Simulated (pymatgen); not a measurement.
# X-ray and neutron powder patterns of Ca₃V₂O₈

Ca₃V₂O₈, monoclinic, space group C2/m (No. 12); a = 9.671 Å, b = 5.433 Å, c = 7.071 Å and β = 116.9°. The two patterns below are simulations from the same structure, for Co Kα radiation (1.7903 Å) and neutrons of 2.52 Å (without magnetic scattering). The axis d doesn’t depend on the wavelength, so lines of the same planes stand at the same place.

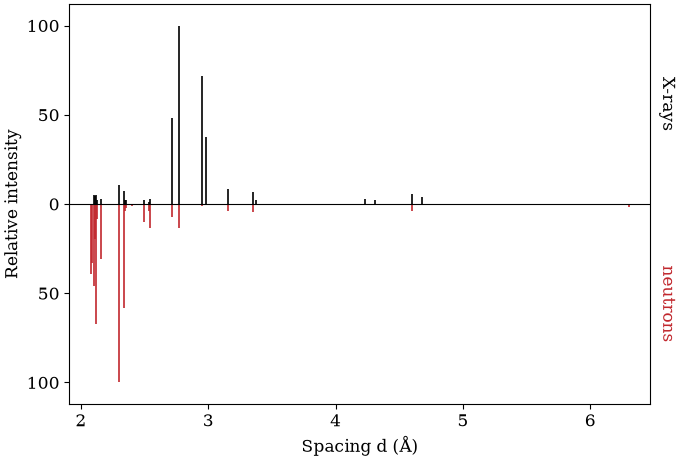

In the range that both cover, (311̄) (d = 2.772 Å) is the strongest line with X-rays and (220) (d = 2.298 Å) with neutrons. (220) goes from 11 % with X-rays to 100 % with neutrons. (311̄) goes from 100 % with X-rays to 14 % with neutrons. X-rays scatter from electrons, so V with 23 of them outweighs O with 8, and the atoms' scattering falls off towards small d. Neutrons scatter from nuclei, without such a fall-off, and with scattering lengths that have nothing to do with the number of electrons: −0.4 fm for V, 4.7 fm for Ca and 5.8 fm for O. The negative sign of V means a phase opposite to that of the other nuclei. The X-ray pattern was computed with the atoms at rest, the neutron pattern with B factors of 1.0 to 1.4 Å². Both patterns are scaled to their strongest line in the range shown; lines under about 1 % are missing.

Measured cost of the runs behind these results (pymatgen, Ca3V2O8), all on 1 thread of Arm Neoverse V1, shared host:

| run | wall time |
| --- | --- |
| X-ray powder pattern | 1.5 s |
| neutron powder pattern | 1.5 s |
